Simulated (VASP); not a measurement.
# AlN (P6_3mc): a series in biaxial strain in the (0001) plane, part 2 of 2

How do the elastic response and the band edges of AlN follow biaxial strain in the (0001) plane?

VASP 6.6.1, plane waves and PAW; the level of theory is named at each step.

So far: The starting structure; Relax the crystal, LDA; Strain along the normal, LDA; Band edges, HSE06.

### Step 5. The whole series

LASPH is off in runs at LDA and on in runs at HSE06.

Hybrid runs start from orbitals of a short LDA run, not shown.

Runs beyond LDA use the data sets made with LDA; this shifts their levels slightly, and their total energies have another zero.

The other members went through these steps as far as the tables show, with the same cutoff and, step by step, the same mesh; 36 runs are not shown. The session took 3.4 core hours (wall time by ranks) on a shared machine.

```
in-plane strain (%)  strain along the normal (%)  in-plane stress, tension positive (GPa)  energy above the unstrained row (meV/atom)  gap on the mesh, LDA (eV)
             -2.000                        1.146                                  -10.287                                      13.065                      4.749
             -1.000                        0.577                                   -4.953                                       3.276                      4.613
             -0.500                        0.284                                   -2.435                                       0.850                      4.507
                  0                       -0.009                                    0.003                                       0.000                      4.402
              0.500                       -0.318                                    2.331                                       0.663                      4.296
              1.000                       -0.635                                    4.556                                       2.790                      4.191
              2.000                       -1.306                                    8.721                                      11.198                      3.982
```

Slopes at zero strain, from cubics through all rows: strain ratio -0.603, stress over strain 476 GPa. For (0001) the ratio is −2C₁₃/C₃₃.

Band edges at HSE06, counted from the valence-band top at Γ, with one row partly withheld:

```
in-plane strain (%)  gap (eV)  conduction band at Γ (eV)  lowest conduction level on M–L (eV)  second valence level below the top (eV)  third valence level below the top (eV)
             -2.000     6.152                      6.152                                6.470                                    0.000                                   0.053
             -1.000     5.984                      5.984                                6.452                                    0.104                                   0.104
             -0.500         ?                          ?                                6.416                                    0.178                                   0.178
                  0     5.762                      5.762                                6.381                                    0.247                                   0.247
              0.500     5.651                      5.651                                6.346                                    0.315                                   0.315
              1.000     5.539                      5.540                                6.310                                    0.380                                   0.380
              2.000     5.319                      5.319                                6.240                                    0.503                                   0.503
```

Conduction masses, in electron masses:

```
in-plane strain (%)  conduction mass at Γ, along the axis  conduction mass at Γ, across it
             -2.000                                 0.288                            0.328
             -1.000                                 0.294                            0.319
             -0.500                                 0.298                            0.314
                  0                                 0.299                            0.310
              0.500                                 0.299                            0.305
              1.000                                 0.304                            0.303
              2.000                                 0.305                            0.292
```

### Step 6. Fit and prediction

The quantity to fit is the conduction level at Γ above the mean of the three top valence levels at HSE06: 6.169, 6.054, 5.927, 5.860, 5.793, 5.654 eV in the rows shown.

Fitting a parabola to the 6 known rows (e: strain in %) gives E = − 0.003654 e² − 0.1290 e + 5.926 in eV; the residuals are 9.4e-4 eV r.m.s.

For the withheld row, e = -0.5, the fit gives 5.9901 eV.

### Step 7. Prediction against calculation

The calculation gives 5.9916 eV, so the prediction is 0.0015 eV too low, within twice the residual of the fit.

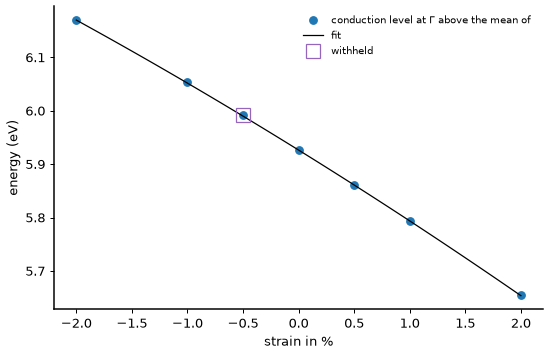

The rows, the fit and the withheld row.

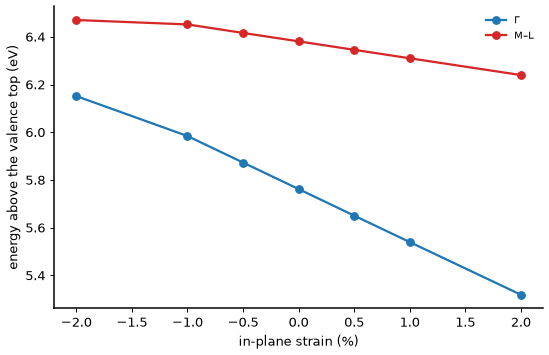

Conduction valleys at HSE06.

### Step 8. What came out

```json
{
  "ratio of normal to in-plane strain": "-0.603",
  "biaxial modulus": "476 GPa",
  "gap of the unstrained cell, HSE06": "5.76 eV",
  "slope at zero strain of the conduction level at Γ above the mean of the three top valence levels, HSE06": "-129 meV per %",
  "error of the predicted row": "-1.5 meV"
}
```

**Reading.** As a check, the curvature of the energy gives 475 GPa for the same modulus (energy per volume = M × strain²), 0 % from the slope of the stress. The energy also has a linear term worth 0.13 GPa that the stress column lacks, a mark of the finite basis. At HSE06 the lowest conduction valley is Γ throughout, and the gap runs between 5.32 and 6.15 eV. Hole masses are left out throughout, since the top bands are degenerate or cross in many series; of conduction masses, those of the Γ, L and (for Si and Ge under (001) strain) Δ valleys are kept where they change by under an eighth between rows. A measured gap of unstrained AlN is 6.09 eV (arxiv:2305.10542, direct gap at Gamma, from Gamma5 n->infinity transition (exciton continuum) in CL, 10 K); the static gaps here belong to the lattice relaxed at LDA. HSE06 ran on a coarser mesh than the semilocal levels. Spin-orbit coupling is left out at HSE06, so the valence splittings there lack it. Temperature, zero-point motion and excitons are left out.

Wall times in the study that this comes from, which may hold more runs than are used here (VASP, AlN, 4 atoms, cutoff 600 eV), on shared hosts:

| run | level | k-mesh | hardware | runs | wall time |
| --- | --- | --- | --- | --- | --- |
| cell relaxation | LDA | 11×11×6 | 16 MPI ranks of Intel Xeon Platinum 8259CL at 2.50GHz (Skylake/Cascade Lake) | 2 | 11 to 27 s each |
| relaxation of atoms | LDA | 11×11×6 | 4 MPI ranks of Intel Xeon Platinum 8259CL at 2.50GHz (Skylake/Cascade Lake) | 23 | 12 to 47 s each |
| SCF | LDA | 6×6×3 | 4 MPI ranks of Intel Xeon Platinum 8259CL at 2.50GHz (Skylake/Cascade Lake) | 7 | 4.8 to 7.2 s each |
| SCF and bands | HSE06 | 6×6×3 | 4 MPI ranks of Intel Xeon Platinum 8259CL at 2.50GHz (Skylake/Cascade Lake) | 7 | 4.6 to 6.4 min each |

[Lines on the potential files, build, host, timing and source positions are cut from VASP's logs without a mark.]

[Logs are printed without paths, hosts, clocks, repeated set-up lines and the standing remarks that a program may print on its own settings, such as how far it seeks lower states.]

[Hosts, paths, dates, database ids (printed as entryN), source tags and the programs' standing remarks are cut or masked in the printed files.]

[In band tables of VASP the shares of atoms and orbitals are scaled to a sum of 1 inside the atoms' spheres.]
